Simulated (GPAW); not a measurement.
# Angle-resolved view of the (111) face of fcc Al (5-atom slab), part 2 of 2

Aim: the bands that angle-resolved photoemission would see on the (111) face of fcc Al (5-atom slab), and the vacuum level.

Measurements to set the runs against:
- Work function, clean Al(111): 4.24 eV (quoted literature experimental value). Quoted in “Microstructure, Corrosion and Mechanical Properties of TiC Particles/Al-5Mg Composite Fillers for Tungsten Arc Welding of 5083 Aluminum Alloy”, 2019, pmc:6766326.

GPAW 26.7.0; DFT, PBEsol, PAW datasets of GPAW, plane waves, scalar-relativistic.

So far, work function, upper face (eV): step 2 (relaxation) 4.20.

## (3) Bands by layer

The main run: bands along the zone's path, each state's share in the top and middle regions, the DOS and the planar potential.

run.py reads:

```python
import json
import numpy as np
from ase import Atoms
from ase.parallel import paropen
from gpaw import GPAW, PW, FermiDirac, Mixer, MixerDif, setup_paths

setup_paths.insert(0, '.')
atoms = Atoms(['Al', 'Al', 'Al', 'Al', 'Al'],
              cell=[[2.863782, 0.0, 0.0], [1.431891, 2.480108, 0.0], [0.0, 0.0, 23.353074]],
              scaled_positions=[[0.0, 0.0, 0.699859], [0.666667, 0.666667, 0.599304], [0.333333, 0.333333, 0.5], [-0.0, -0.0, 0.400694], [0.666667, 0.666667, 0.300142]],
              pbc=(True, True, True))
params = dict(mode=PW(420),
              xc='PBEsol',
              kpts={'size': (18, 18, 1), 'gamma': True},
              occupations=FermiDirac(0.05),
              nbands=-8,
              maxiter=200,
              txt='gs.txt',
              mixer=Mixer(0.05, 8, 80))
atoms.calc = calc = GPAW(**params)
atoms.get_potential_energy()
ef = calc.get_fermi_level()
nk, ns = len(calc.get_ibz_k_points()), calc.get_number_of_spins()
out = dict(free=atoms.get_potential_energy(force_consistent=True), ef=ef, nel=calc.get_number_of_electrons(), cell=atoms.cell[:], frac=atoms.get_scaled_positions(wrap=False),
           eig=[[calc.get_eigenvalues(k, s) for k in range(nk)] for s in range(ns)], forces=atoms.get_forces(apply_constraint=False))
out['v'] = calc.get_electrostatic_potential().mean(axis=(0, 1))
out['site_potential'] = calc.get_atomic_electrostatic_potentials()
dos = calc.dos(shift_fermi_level=False)
e = ef + np.arange(-30, 12, 0.05)
out['e'], out['dos'] = e - ef, dos.raw_dos(e, width=0.15)
kpts = [[-0.333333, 0.333333, 0.0], [-0.366667, 0.316667, 0.0], [-0.4, 0.3, 0.0], [-0.433333, 0.283333, 0.0], ..., [-0.35, 0.3, 0.0]]  # list cut here
bands = calc.fixed_density(kpts=kpts, symmetry='off', txt='bands.txt', convergence={'bands': -2})
out['band_e'] = [[bands.get_eigenvalues(k, s) for k in range(len(kpts))] for s in range(ns)]
bands.write('bands.gpw', mode='all')
with paropen('out.json', 'w') as f:
    json.dump(out, f, default=lambda a: a.tolist())
```

Command:

```sh
$ gpaw-setup -f PBEsol Al > setup.log
$ OMP_NUM_THREADS=1 mpirun -n 2 gpaw python run.py > run.log
```

Numbers of over 12 decimals in the logs are rounded to 6 here.

Output:

```text
__  _  _
 | _ |_)|_||  |
 |__||  | ||/\| - 26.7.0

units:  Angstrom and eV
cores:  2
OpenMP: True

Versions:

Paths:
        _gpaw.cpython-312-x86_64-linux-gnu.so

Git-hashes:

OMP_NUM_THREADS: 1

Environment variables:
  GPAW_CPUPY:          False
  GPAW_DEBUG:          False
  GPAW_MPI_BACKEND:    cgpaw
  GPAW_MPI_OPTIONS:    None
  GPAW_NO_C_EXTENSION: False
  GPAW_NO_GPU_MPI:     False
  GPAW_TRACE:          False
  GPAW_USE_GPUS:       False

Input parameters:
  mode=PW(ecut=420.0),
  kpts=MonkhorstPack(size=(18, 18, 1), gamma=True),
  maxiter=200,
  mixer=Pulay(name='pulay', nmaxold=8, beta=0.05, weight=80, sigma=0.015, g_ss=None),
  nbands=-8,
  occupations=Occupations(name='fermi-dirac', width=0.05, fixmagmom=False),
  xc=XC(name='PBEsol')

Diagonalizing LCAO Hamiltonian
Converting LCAO to pw mode

       Al

               Al

           Al

       Al

               Al

Atoms  # Å, Bohr magnetons
|   | symbol |        x |        y |         z |    initial magnetic moments |
|---|--------|----------|----------|-----------|-----------------------------|
| 0 |     Al | 0.000000 | 0.000000 | 16.343859 | ( 0.0000,  0.0000,  0.0000) |
| 1 |     Al | 2.863783 | 1.653406 | 13.995591 | ( 0.0000,  0.0000,  0.0000) |
| 2 |     Al | 1.431890 | 0.826702 | 11.676537 | ( 0.0000,  0.0000,  0.0000) |
| 3 |     Al | 0.000000 | 0.000000 |  9.357437 | ( 0.0000,  0.0000,  0.0000) |
| 4 |     Al | 2.863783 | 1.653406 |  7.009238 | ( 0.0000,  0.0000,  0.0000) |

Unit cell  # Å
| periodic |        x |        y |         z |   lengths |    angles |
|----------|----------|----------|-----------|-----------|-----------|
|      yes | 2.863782 | 0.000000 |  0.000000 |  2.863782 | 90.000000 |
|      yes | 1.431891 | 2.480108 |  0.000000 |  2.863782 | 90.000000 |
|      yes | 0.000000 | 0.000000 | 23.353074 | 23.353074 | 60.000000 |

Number of symmetries: 1
Symmetry operations  # r_c * U_cc + t_c -> r_c
|   | kind |            matrix            |
|---|------|------------------------------|
| 0 |  E   |  1, 0, 0,  0, 1, 0,  0, 0, 1 |

BZ-sampling:
  Number of BZ points: 324
  Number of IBZ points: 164

  Monkhorst-Pack size: [18, 18, 1]
  Monkhorst-Pack shift: [0.027778, 0.027778, 0.0]

K-points  # in reciprocal-cell coordinates
|     |                                coordinates |     weight |
|-----|--------------------------------------------|------------|
|   0 | ( -0.00000000,  -0.00000000,   0.00000000) | 0.00308642 |
|   1 | ( -0.00000000,   0.05555556,   0.00000000) | 0.00617284 |
|   2 | ( -0.00000000,   0.11111111,   0.00000000) | 0.00617284 |
|   3 | ( -0.00000000,   0.16666667,   0.00000000) | 0.00617284 |
|   4 | ( -0.00000000,   0.22222222,   0.00000000) | 0.00617284 |
|   5 | ( -0.00000000,   0.27777778,   0.00000000) | 0.00617284 |
|   6 | ( -0.00000000,   0.33333333,   0.00000000) | 0.00617284 |
|   7 | ( -0.00000000,   0.38888889,   0.00000000) | 0.00617284 |
|   8 | ( -0.00000000,   0.44444444,   0.00000000) | 0.00617284 |
|   9 | ( -0.00000000,   0.50000000,   0.00000000) | 0.00308642 |
| ... |                                            |            |
| 163 | (  0.50000000,   0.50000000,   0.00000000) | 0.00308642 |

Plane wave coefficients: 3271
Cutoff: 420.0 eV

Spin-components: 1 (collinear spins)
Bands:           15
Projectors:      25
Spin-degeneracy: 2
Datatype:        complex128

  Storage: CPU
  Wave functions: 128_746_560 bytes (64_373_280 per core)
  Projectors: 163_078_976 bytes (81_539_488 per core)

Parallelization:
  kpt:    2
  domain: 1
  band:   1

Density:
  Valence electrons: 15.0
  Components: 1
  Grid points: [ 14  14 112]
  Charge: 0.0  # |e|

Potential:
  Grid points: [ 14  14 112]

species:
  Al:
    name:    Aluminium
    Z:       13.0
    valence: 3
    core:    10
    charge:  0.0  # [|e|]
    compensation charges:
      type: gauss
      rc: 0.34  # [Å]
      lmax: 2
    cutoffs:
      filter: 1.91  # [Å]
      core: 2.36  # [Å]
    projectors
    | kind |    occ | energy [eV] | rcut [Å] |
    |------|--------|-------------|----------|
    |   3s |  2.000 |      -7.715 |    1.085 |
    |   3p |  1.000 |      -2.689 |    1.085 |
    |    s |        |      19.497 |    1.085 |
    |    p |        |      24.522 |    1.085 |
    |    d |        |       0.000 |    1.085 |

    Using partial waves for Al as LCAO basis

Reference energy: -32950.638634  # eV

eigensolver:
  PPCG
  Converge bands: occupied
  niter=2

density mixing:
  Pulay-Mixer
  Linear mixing parameters: 0.05
  Old densities: 8
  Fourier metric: weight=80, sigma=0.015

occupation numbers:
  Fermi-Dirac:
    width: 0.0500  # eV

poisson solver:
  ecut: 3360.0  # eV

xc functional:
  name: PBEsol with 2 nearest neighbor stencil

Initialization done in: 3.563 s

convergence criteria:
- Maximum [total energy] change in last 3 cyles: 0.0005 eV / valence electron
- Maximum integral of absolute [dens]ity change: 0.0001 electrons / valence electron
- Maximum integral of absolute [eigenst]ate change: 4e-08 eV^2 / valence electron
maximum number of iterations: 200

SCF iterations
|iter     |     time |      energy | eigst |  dens |
|---------|----------|-------------|-------|-------|
|iter:   1|          |  -19.768685 | -0.14 |       |
|iter:   2|          |  -19.654955 | -1.57 | -0.89 |
|iter:   3|          |  -19.622029 | -2.83 | -0.95 |
|iter:   4|          |  -19.565675 | -2.66 | -0.99 |
|iter:   5|          |  -19.552688 | -3.21 | -1.18 |
|iter:   6|          |  -19.551344 | -3.58 | -1.45 |
|iter:   7|          |  -19.552196c| -4.21 | -1.72 |
|iter:   8|          |  -19.549808c| -3.83 | -1.88 |
|iter:   9|          |  -19.549420c| -4.97 | -2.43 |
|iter:  10|          |  -19.549460c| -5.08 | -2.60 |
|iter:  11|          |  -19.549442c| -5.90 | -3.13 |
|iter:  12|          |  -19.549452c| -6.39 | -3.34 |
|iter:  13|          |  -19.549449c| -7.40 | -3.66 |
|iter:  14|          |  -19.549449c| -7.82c| -4.30c|

Converged in 14 steps
SCF loop duration: 55.676 s (3.977 s/step)
Energy contributions relative to reference atoms: (reference = -32950.638634)

Energy contributions:
  Kinetic:          16.183392
  Coulomb:          -8.276110
  Zero:             -0.025882
  External:          0.000000
  Xc:              -27.422791
  Entropy:          -0.016117
  Spinorbit:         0.000000
  ----------------------------
  Free energy:     -19.557507
  Extrapolated:    -19.549449

dipole moment: (-12.672905, -7.316705, -0.000011)  # |e|*Ang

Fermi level: 1.490
Eigenvalues  # (at kpt = [-0.000, -0.000, 0.000])
| band index |      eig [eV] | occ [0-2] |
|------------|---------------|-----------|
|          0 |        -9.364 |     2.000 |
|          1 |        -8.642 |     2.000 |
|          2 |        -7.521 |     2.000 |
|          3 |        -6.018 |     2.000 |
|          4 |        -4.082 |     2.000 |
|          5 |        -2.056 |     2.000 |
|          6 |         0.379 |     2.000 |
|          7 |         2.733 |     0.000 |
|          8 |         4.584 |     0.000 |
|          9 |         5.723 |     0.000 |
|         10 |         5.853 |     0.000 |
|         11 |         7.868 |     0.000 |
|         12 |         8.002 |     0.000 |
|         13 |        10.830 |     0.000 |
|         14 |        10.919 |     0.000 |

No gap
No difference between direct/indirect transitions

Forces  # eV/Ang
|        x |        y |        z |
|----------|----------|----------|
|  0.00000 |  0.00000 | -0.02338 |  # Al   0
| -0.00000 | -0.00000 | -0.02297 |  # Al   1
|  0.00000 |  0.00000 |  0.00008 |  # Al   2
|  0.00000 |  0.00000 |  0.02321 |  # Al   3
| -0.00000 | -0.00000 |  0.02258 |  # Al   4

Force computation time: 0.604  # s
```

The job ended after 77 s (2 MPI ranks of Intel Xeon at 2.80GHz (Skylake/Cascade Lake), shared host).

Numbers from this step:

* free energy: -19.56 eV
* Fermi energy: 1.490 eV
* work function, upper face: 4.165 eV
* work function, lower face: 4.165 eV
* DOS at the Fermi level: 2.029 states/eV/cell

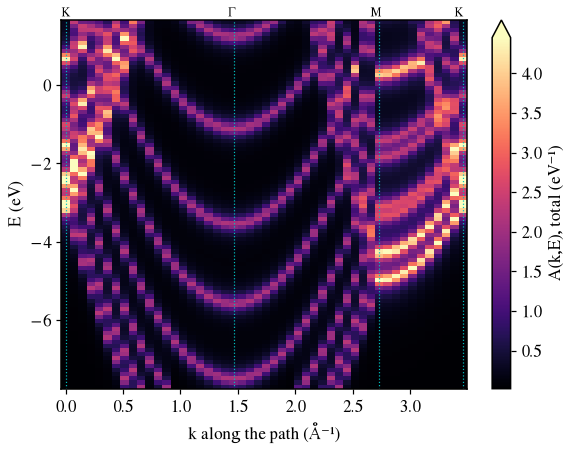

A(k,E), total over k along the path and E. Zero: Fermi level.

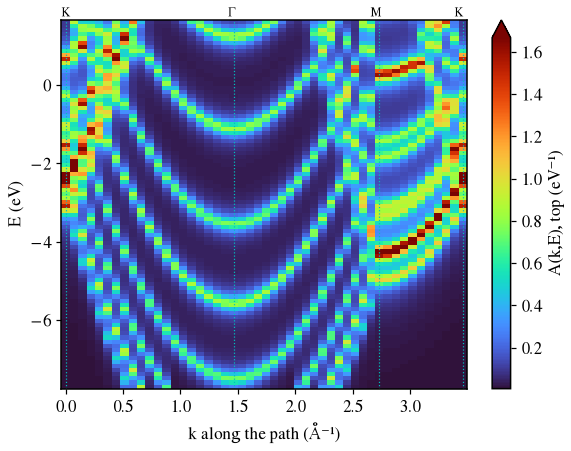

A(k,E), top over k along the path and E. Zero: Fermi level.

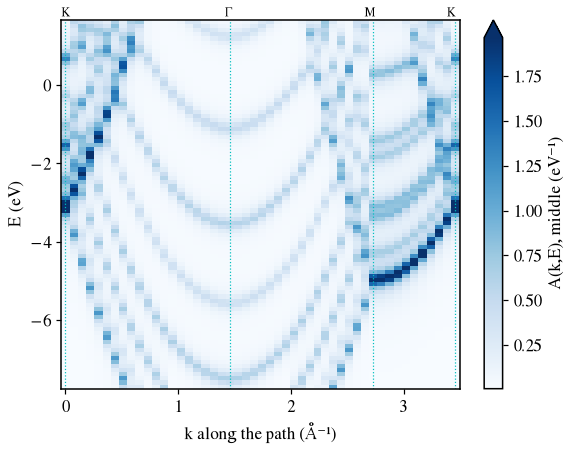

A(k,E), middle over k along the path and E. Zero: Fermi level.

Peaks of A(k,E) at the labelled points: for each region the eleven nearest the zero at most, each over 6 % of that point's highest, and the highest may be left out; weight and spread sum the levels within three half widths or 0.3 eV, so near peaks share levels. Peaks of the spectral function, the first 40 of 54 rows:

| point | weight on | E (eV) | A (1/eV) | weight near the peak | rms spread of levels (eV) |
| --- | --- | --- | --- | --- | --- |
| K | total | -3.08 | 6.575 | 3 | 0.024 |
| K | total | -2.4 | 6.362 | 3 | 0.044 |
| K | total | -1.54 | 4.711 | 2 | 0 |
| K | total | -1.04 | 2.685 | 1 | 0 |
| K | total | -0.26 | 2.416 | 1 | 0 |
| K | total | 0.68 | 4.37 | 2 | 0 |
| K | top | -3.08 | 1.574 | 0.689 | 0.025 |
| K | top | -2.4 | 2.688 | 1.3 | 0.043 |
| K | top | -1.54 | 1.562 | 0.653 | 0 |
| K | top | -1.04 | 0.964 | 0.363 | 0 |
| K | top | -0.26 | 0.898 | 0.374 | 0 |
| K | top | 0.68 | 1.519 | 0.694 | 0 |
| K | middle | -3.08 | 3.426 | 1.622 | 0.023 |
| K | middle | -2.42 | 0.999 | 0.4 | 0.046 |
| K | middle | -1.54 | 1.588 | 0.694 | 0 |
| K | middle | -1.04 | 0.757 | 0.273 | 0 |
| K | middle | -0.26 | 0.621 | 0.251 | 0 |
| K | middle | 0.68 | 1.333 | 0.612 | 0 |
| Γ | total | -7.5 | 2.134 | 1 | 0 |
| Γ | total | -5.58 | 2.145 | 1 | 0 |
| Γ | total | -3.54 | 2.145 | 1 | 0 |
| Γ | total | -1.12 | 2.138 | 1 | 0 |
| Γ | total | 1.24 | 2.148 | 1 | 0 |
| Γ | top | -7.5 | 0.745 | 0.349 | 0 |
| Γ | top | -5.58 | 0.856 | 0.4 | 0 |
| Γ | top | -3.54 | 0.768 | 0.358 | 0 |
| Γ | top | -1.12 | 0.82 | 0.384 | 0 |
| Γ | top | 1.24 | 0.868 | 0.405 | 0 |
| Γ | middle | -7.5 | 0.643 | 0.302 | 0 |
| Γ | middle | -5.58 | 0.433 | 0.201 | 0 |
| Γ | middle | -3.54 | 0.609 | 0.285 | 0 |
| Γ | middle | -1.12 | 0.495 | 0.232 | 0 |
| Γ | middle | 1.24 | 0.388 | 0.181 | 0 |
| M | total | -4.98 | 4.445 | 2 | 0.012 |
| M | total | -4.28 | 4.478 | 2 | 0.018 |
| M | total | -3.36 | 2.806 | 2 | 0.138 |
| M | total | -3.1 | 2.776 | 2 | 0.138 |
| M | total | -1.84 | 2.438 | 2 | 0.224 |
| M | total | -1.4 | 2.42 | 1 | 0 |
| M | total | 0.28 | 4.088 | 2 | 0.035 |

The planar mean, electrostatic potential oscillates, so the rows of the table below give means over windows of 2.29 Å about each position, cut where the curve ends. Its maxima inside the range that stand out by 2 % of the span (Å: eV): 8.2: -0.392, 10.5: -0.487, 12.8: -0.487, 15.1: -0.392. Its minima: 7.0: -15.8, 9.4: -15.9, 11.7: -15.9, 14.0: -15.9, 16.4: -15.8.

From the Fermi level. Table of planar mean, electrostatic potential by z; means over each step:

| z (Å) | planar mean, electrostatic potential (eV) |
| --- | --- |
| 1.15 | 4.16 |
| 3.44 | 4.14 |
| 5.72 | -0.654 |
| 8.02 | -6.77 |
| 10.30 | -7.01 |
| 12.59 | -7.01 |
| 14.88 | -6.84 |
| 17.18 | -4.31 |
| 19.46 | 4.10 |
| 21.75 | 4.16 |

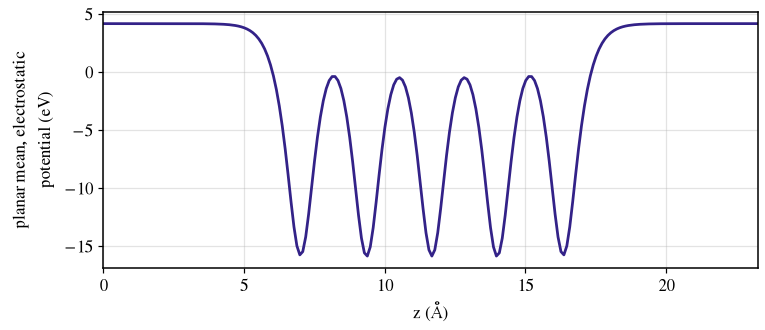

Planar mean, electrostatic potential, plotted against z.

The DOS has structure finer than the step of the table below, so its rows give means over 1 eV, whole bins alone (the curve runs from -12.1 to 1.7 eV). Peaks (eV: height): -3.5: 2.29, -3.0: 2.23, -2.2: 2.45, -1.0: 2.81, -0.2: 2.68, 0.4: 2.37, 1.5: 2.89.

The DOS by E, zero at the Fermi level; means over each step:

| E (eV) | DOS (states/eV/cell) |
| --- | --- |
| -11 | 0.107 |
| -10 | 0.491 |
| -9 | 0.795 |
| -8 | 0.889 |
| -7 | 1.23 |
| -6 | 1.27 |
| -5 | 1.59 |
| -4 | 1.64 |
| -3 | 1.92 |
| -2 | 1.88 |
| -1 | 1.97 |
| 0 | 2.30 |
| 1 | 2.21 |

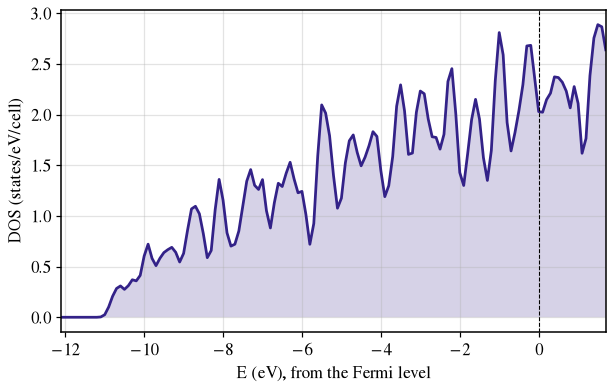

DOS, plotted against E.

Electrostatic potential energy averaged over the atom's compensation charge by atom:

| atom | electrostatic potential energy averaged over the atom's compensation charge (eV) |
| --- | --- |
| Al1 | -63.7 |
| Al2 | -63.6 |
| Al3 | -63.5 |
| Al4 | -63.6 |
| Al5 | -63.7 |

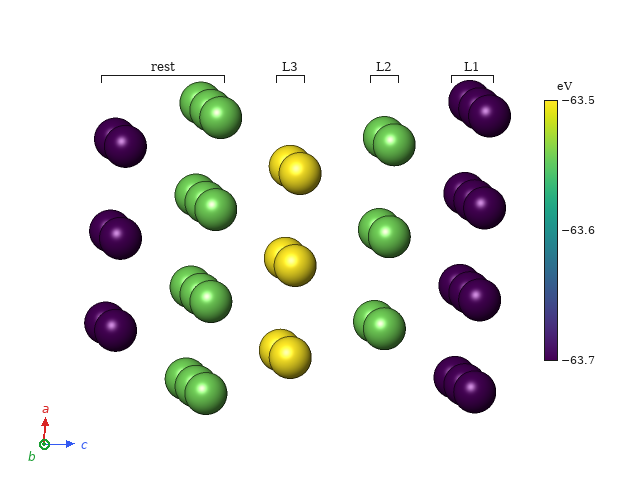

Atoms coloured by electrostatic potential energy averaged over the atom's compensation charge. 3×2×1 cells are drawn. Some periodic images of atoms are drawn too.

States with weight above 0.08 nearest the zero at K of the zone, within the window kept, -8.0 to 1.6 eV (levels that the program groups as degenerate share a row):

| E (eV) | weight, total | weight, top | weight, middle |
| --- | --- | --- | --- |
| -3.09 | 2.00 | 0.43 | 1.13 |
| -3.04 | 1.00 | 0.26 | 0.49 |
| -2.46 | 1.00 | 0.40 | 0.20 |
| -2.37 | 2.00 | 0.90 | 0.20 |
| -1.54 | 2.00 | 0.65 | 0.69 |
| -1.03 | 1.00 | 0.36 | 0.27 |
| -0.26 | 1.00 | 0.37 | 0.25 |
| 0.69 | 2.00 | 0.69 | 0.61 |

States with weight above 0.08 nearest the zero at Γ of the zone, within the window kept, -8.0 to 1.6 eV (levels that the program groups as degenerate share a row):

| E (eV) | weight, total | weight, top | weight, middle |
| --- | --- | --- | --- |
| -7.51 | 1.00 | 0.35 | 0.30 |
| -5.57 | 1.00 | 0.40 | 0.20 |
| -3.55 | 1.00 | 0.36 | 0.28 |
| -1.11 | 1.00 | 0.38 | 0.23 |
| 1.24 | 1.00 | 0.41 | 0.18 |

States with weight above 0.08 nearest the zero at M of the zone, within the window kept, -8.0 to 1.6 eV (levels that the program groups as degenerate share a row):

| E (eV) | weight, total | weight, top | weight, middle |
| --- | --- | --- | --- |
| -4.99 | 1.00 | 0.22 | 0.57 |
| -4.96 | 1.00 | 0.24 | 0.52 |
| -4.30 | 1.00 | 0.42 | 0.16 |
| -4.27 | 1.00 | 0.45 | 0.11 |
| -3.37 | 1.00 | 0.34 | 0.32 |
| -3.09 | 1.00 | 0.34 | 0.32 |
| -1.85 | 1.00 | 0.36 | 0.28 |
| -1.41 | 1.00 | 0.34 | 0.31 |
| 0.24 | 1.00 | 0.42 | 0.15 |
| 0.31 | 1.00 | 0.37 | 0.26 |

The largest force component on a free atom is 0.023 eV/Å, so the atoms are at rest for these settings too. The work function differs by 0.04 eV from that of the relaxation's coarser mesh, a measure of the mesh error.

## (4) What came out

```yaml
work_function: 4.16 eV
```

The Fermi level of the (111) face of fcc Al (5-atom slab) lies 4.16 eV below the vacuum. No level with weight over 0.3 between −3.0 and 1.6 eV at the labelled points has over 36 % of its weight in the top region and under 6 % in the middle, the test used here for a surface state; levels near these limits can still be surface states of a thicker slab. Against experiment, the work function is 4.16 eV here and 4.24 eV measured (quoted in “Microstructure, Corrosion and Mechanical Properties of TiC Particles/Al-5Mg Composite Fillers for Tungsten Arc Welding of 5083 Aluminum Alloy”, 2019, pmc:6766326), 0.08 eV lower in the calculation. Small or evenly spaced maxima in the DOS and spectra can be ripples of the k-mesh or the slab's few quantum-well levels. The slab's own atoms span 9.3 Å, so bulk bands appear as a few quantum-well levels, and states of the two faces can mix.

[Logs are printed without paths, hosts, clocks, repeated set-up lines and the standing remarks that a program may print on its own settings, such as how far it seeks lower states.]

[Hosts, paths, dates, database ids (printed as entryN), source tags and the programs' standing remarks are cut or masked in the printed files.]

[Maps of the electrostatic potential energy from the unnamed code leave out the sawtooth potential of an applied field or a dipole correction, so their vacuum need not be flat; work functions include it.]
